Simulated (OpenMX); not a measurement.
Input

```
System.CurrrentDirectory             ./
System.Name                          Ca
DATA.PATH                            ./DFT_DATA13
level.of.stdout                      1
level.of.fileout                     1
Species.Number                       1
<Definition.of.Atomic.Species
  Ca  Ca9.0-s3p2             Ca_CA13
Definition.of.Atomic.Species>

Atoms.Number                         1
Atoms.SpeciesAndCoordinates.Unit     AU
<Atoms.SpeciesAndCoordinates
    1  Ca   -0.1464778212   -0.0281626252    4.1373159190   5.250  4.750     0.00    0.00    0.00    0.00  1  off
Atoms.SpeciesAndCoordinates>

Atoms.UnitVectors.Unit               AU
<Atoms.UnitVectors
    -4.2838107033    4.1555908960    4.0955183922
     4.2267390846   -4.2571901314    4.1402312021
     4.1906150800    4.1639963978   -4.1975390365
Atoms.UnitVectors>

scf.XcType                           LSDA-CA
scf.SpinPolarization                 nc
scf.SpinOrbit.Coupling               on
scf.Constraint.NC.Spin               on2
scf.Constraint.NC.Spin.v             0.5
scf.ElectronicTemperature            580.226
scf.energycutoff                     300.0
scf.maxIter                          100
scf.EigenvalueSolver                 band
scf.Kgrid                            5 5 5
scf.Mixing.Type                      rmm-diisk
scf.Init.Mixing.Weight               0.05
scf.Min.Mixing.Weight                0.001
scf.Max.Mixing.Weight                0.3
scf.Mixing.History                   25
scf.Mixing.StartPulay                8
scf.criterion                        1.0e-7
MD.Type                              nomd
```

Run with:

```sh
openmx Ca.dat -nt 1 > Ca.std
```

Below, planes, directions and counts refer to the conventional cell (a = 3.74 Å, b = 3.83 Å, c = 3.83 Å, α = 109.88°, β = 109.74°, γ = 107.90°).

Space group P-1; a structure from a database of computed crystals, not necessarily the ambient phase; changed on purpose from its base cell (cell strained at random at fixed volume).

All numbers below come from OpenMX Kohn-Sham DFT of a periodic cell, LDA, spin-orbit coupling, OpenMX 2013 LDA set in OpenMX 3.8.5.

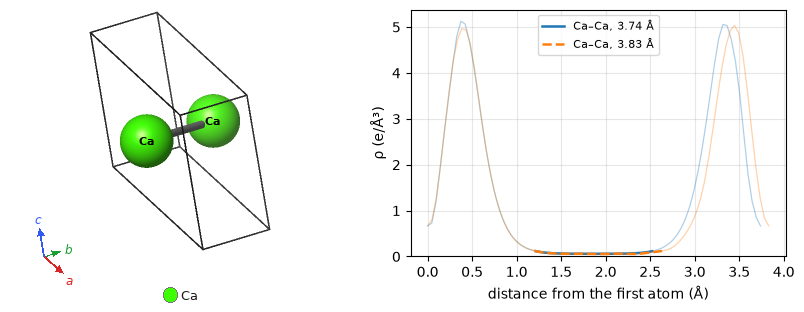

Ca. Valence electron density along straight lines between neighbouring atoms. Thin, pale parts lie inside the atomic spheres. The structure is drawn too.

The density is the valence pseudo-density of a pseudopotential calculation; it isn't the true density close to the nuclei.

### Compare the contacts.

Ca–Ca (3.74 Å): ρ at the midpoint is about 0.06 e/Å³.
Ca–Ca (3.83 Å): ρ is about 0.05 e/Å³ halfway.

The OpenMX run behind this took 21 s (wall time) on one thread of Arm Neoverse V2. The host was shared with other jobs, which can slow a run.
